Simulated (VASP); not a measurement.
# LaFeAsO: structure and properties in VASP, part 3 of 3

Aim: relax LaFeAsO with optB86b-vdW + U, compute its properties on that cell and hold them against experiment. The start is a cell from a database of measured crystal structures.

VASP 6.6.1; optB86b-vdW, DFT+U (Fe d 5 eV), spin-polarised from a ferromagnetic start; plane waves and PAW (La, Fe, As, O).

Still holding for the runs below: The magnetic state follows from one typed start and may not be the lowest. Spin-orbit coupling is off here; with elements this heavy it splits and shifts levels by tenths of an eV or more.

So far. Step 13 (Volume scan with optB86b-vdW + U (run 7)): The pressure falls from -3.39 to -4.86 GPa. The parabola predicted -4.75 GPa, +0.11 GPa off. Step 15 (Fit for optB86b-vdW + U): The fitted volume lies +0.06 % from the relaxed one. The atoms bear forces along the scan, since they were held; freeing them would lower the modulus. The relaxed cell has a = 4.075, c = 9.221 Å (conventional setting).

## Step 16: Independent-particle dielectric function (optB86b-vdW + U)

This step: optB86b-vdW, DFT+U (Fe d 5 eV), spin-polarised from a ferromagnetic start; plane waves and PAW (La, Fe, As, O) (VASP 6.6.1).

LOPTICS sums transitions from filled to empty bands. The mesh is finer than in the run before. NBANDS is raised for it.

The input, INCAR:

```
SYSTEM = LaFeAsO
PREC = Accurate
ENCUT = 520
EDIFF = 1E-06
NELM = 150
ISMEAR = 0
SIGMA = 0.05
LREAL = .FALSE.
ALGO = Normal
GGA = MK
AGGAC = 0
LUSE_VDW = .TRUE.
PARAM1 = 0.1234
PARAM2 = 1
LASPH = .TRUE.
NBANDS = 94
ISPIN = 2
MAGMOM = 0.015 0.015 3.584 3.584 0.013 0.013 0.007 0.007
LDAU = .TRUE.
LDAUTYPE = 2
LDAUL = -1 2 -1 -1
LDAUU = 0 5 0 0
LDAUJ = 0 0 0 0
LDAUPRINT = 1
LMAXMIX = 6
AMIX = 0.2
BMIX = 1E-04
AMIX_MAG = 0.8
BMIX_MAG = 1E-04
LORBIT = 11
LWAVE = .FALSE.
LCHARG = .FALSE.
KPAR = 4
LOPTICS = .TRUE.
NEDOS = 1500
CSHIFT = 0.1
```

The input, POSCAR:

```
LaFeAsO
1.0
    4.0754417468      0.0000000000      0.0000000000
    0.0000000000      4.0754417468      0.0000000000
    0.0000000000      0.0000000000      9.2213156343
La Fe As O
2 2 2 2
Direct
    0.5000000000      0.0000000000      0.1319873081
    0.0000000000      0.5000000000      0.8680126919
    0.0000000000      0.0000000000      0.5000000000
    0.5000000000      0.5000000000      0.5000000000
    0.5000000000      0.0000000000      0.6750568421
    0.0000000000      0.5000000000      0.3249431579
    0.0000000000      0.0000000000      0.0000000000
    0.5000000000      0.5000000000      0.0000000000
```

The input, KPOINTS:

```
Automatic mesh
0
Gamma
8 8 4
0 0 0
```

The projector-augmented-wave data sets are La, Fe, As and O (PBE family, release 64).

Started as:

```console
$ mpirun -np 4 vasp_std
```

Wall time 8.7 min (4 MPI ranks of AMD EPYC 9R45, shared host); peak memory 8 GiB.

These are independent-particle spectra without excitons or local fields, and fine structure depends on the mesh and on CSHIFT. The intraband (Drude) part is not in this spectrum.

This step gave:

| Quantity | Value |
| --- | --- |
| SCF cycles | 24 |
| bands | 94 |
| irreducible k-points | 45 |
| free energy (TOTEN) | -39.10 eV |
| energy at zero smearing | -39.10 eV |
| Fermi energy | 6.161 eV |
| pressure | 0.1399 GPa |
| moment of the cell, from the last line of the log | 7.590 μB |

The imaginary dielectric function has structure finer than the step of the table below, so its rows give means over 1 eV, whole bins alone (the curve runs from 0 to 25.0 eV). Peaks (eV: height): xx 0.3: 2.57, 3.1: 11.2; zz 3.4: 13.2, 4.7: 9.78.

Table of imaginary dielectric function by photon energy; means over each step:

```csv
photon energy (eV),xx,zz
1,1.21,1.25
2,4.10,3.21
3,9.19,8.65
4,9.04,8.62
5,8.44,8.89
6,7.02,8.06
7,5.44,5.46
8,4.09,3.37
9,4.20,3.51
10,3.09,2.81
11,1.66,1.60
12,1.02,0.874
13,0.726,0.809
14,0.633,0.679
15,0.548,0.540
16,0.644,0.688
17,0.793,0.833
18,1.07,1.45
19,1.22,1.55
20,1.37,1.57
21,1.53,1.50
22,1.29,1.39
23,1.05,0.774
24,0.571,0.489
```

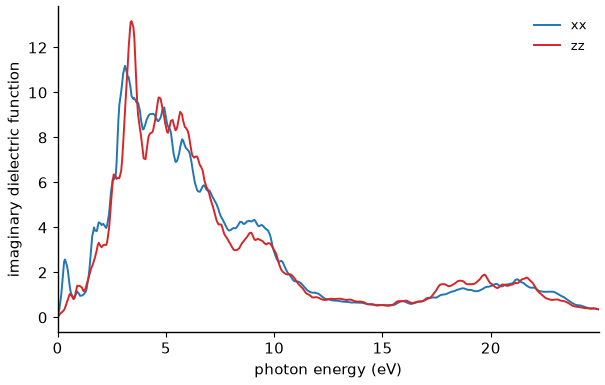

Imaginary dielectric function against photon energy.

Table of real dielectric function by photon energy:

```csv
photon energy (eV),xx,zz
0,12.1,10.2
2,10.9,10.7
4,4.97,4.53
6,0.255,-0.196
8,-0.261,-1.08
10,-2.07,-1.53
12,-0.836,-0.553
14,0.0477,0.153
16,0.591,0.801
18,0.949,0.967
20,0.701,0.181
22,-0.0768,-0.540
24,-0.272,-0.202
```

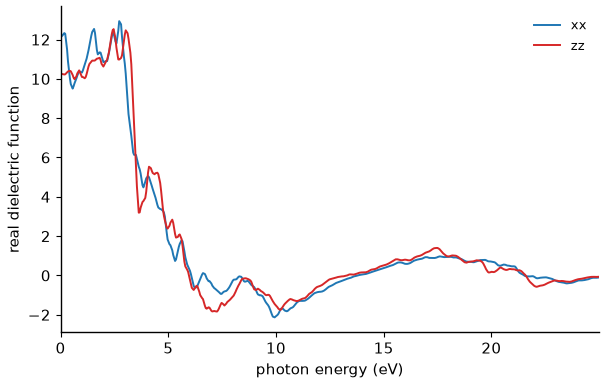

Real dielectric function against photon energy.

## Step 17: Ionic relaxation at fixed cell (optB86b-vdW + U), changed input

This run is made with a changed input; what comes of it follows.

INCAR, as its differences from that of step 16:

```diff
@@ -2,5 +2,5 @@
 PREC = Accurate
-ENCUT = 520
+ENCUT = 40
 EDIFF = 1E-06
-NELM = 150
+NELM = 82
 ISMEAR = 0
@@ -15,3 +15,3 @@
 LASPH = .TRUE.
-NBANDS = 94
+NBANDS = 47
 ISPIN = 2
@@ -33,4 +33,5 @@
 KPAR = 4
-LOPTICS = .TRUE.
-NEDOS = 1500
-CSHIFT = 0.1
+IBRION = 2
+NSW = 30
+ISIF = 2
+EDIFFG = -0.01
```

POSCAR is that of step 16.

The input, KPOINTS:

```
Automatic mesh
0
Gamma
6 6 3
0 0 0
```

Started as:

```console
$ mpirun -np 4 vasp_std
```

Run time: 38 s. Hardware: 4 MPI ranks.

The run ended with an error.

VASP's message: “EDDAV: Call to ZHEGV failed. Returncode = 16 2 16”. No number of this run is used.

The fault in the input: cutoff typed in rydberg (ENCUT = 40). ENCUT is in eV: 1 Ry is 13.6 eV.

## Step 18: Outcome

```json
{"relaxed volume": "19.14 Å³/atom", "relaxed conventional cell a, b, c": "4.075, 4.075, 9.221 Å", "space group after relaxing, within 0.02 Å": "P4/nmm (No. 129)", "moment of the cell (8×8×4 mesh)": "7.67 μB", "largest site moment (8×8×4 mesh)": "3.61 μB on Fe3", "band gap": "none, a metal", "DOS at the Fermi level": "1.45 states/eV/cell", "bulk modulus from the fit": "94.6 GPa", "volume from the fit": "19.2 Å³/atom"}
```

In words: With optB86b-vdW + U, LaFeAsO relaxes to 19.14 Å³/atom in space group P4/nmm, comes out as a metal, keeps moments of up to 3.61 μB (8×8×4 mesh) and has a bulk modulus of 94.6 GPa at fixed shape and positions, an upper bound. Against the listed cell the volume lies +7.6 % (a +1.0 %, c +5.5 %). Bands along the symmetry lines (optB86b-vdW + U), spin up: Of the bands kept, 2 cross the Fermi level on this path. Bands along the symmetry lines (optB86b-vdW + U), spin down: Of the bands kept, 2 cross the Fermi level on this path. Spin-orbit coupling is left out, and with elements this heavy it would split and shift bands near the Fermi level. The k-sampling is coarse for a metal, so the Fermi level, moments, pressures and the shape of the cell carry errors. Only the typed magnetic starts were tried, so the magnetic ground state may differ and with it the other results. No search among competing phases was made, and a listed structure need not be the one stable at ambient conditions. All values are for a static lattice at zero temperature.

Calculation against experiment:

| quantity | measured | optB86b-vdW, DFT+U |
| --- | --- | --- |
| lattice constant a (Å) | 4.03007 | 4.075 (+1.1 %) |
| lattice constant c (Å) | 8.7368 | 9.221 (+5.5 %) |

Measured values from arxiv:0804.0795 (2008).

Verdict: The lattice constant a is off by +1.1 %. The lattice constant c is off by +5.5 %. The magnetic state of these runs (an ordered one) need not be that of the sample, so the match is not graded. For lattice constants the calculation has a static lattice, without zero-point motion or thermal expansion (measured at up to 175 K).

[Lines on the potential files, build, host, timing and source positions are cut from VASP's logs without a mark.]

[Logs are printed without paths, hosts, clocks, repeated set-up lines and the standing remarks that a program may print on its own settings, such as how far it seeks lower states.]

[Hosts, paths, dates, database ids (printed as entryN), source tags and the programs' standing remarks are cut or masked in the printed files.]

[A measured line is paired with the nearest computed mode of its activity, which favours agreement.]

[In band tables of VASP the shares of atoms and orbitals are scaled to a sum of 1 inside the atoms' spheres.]
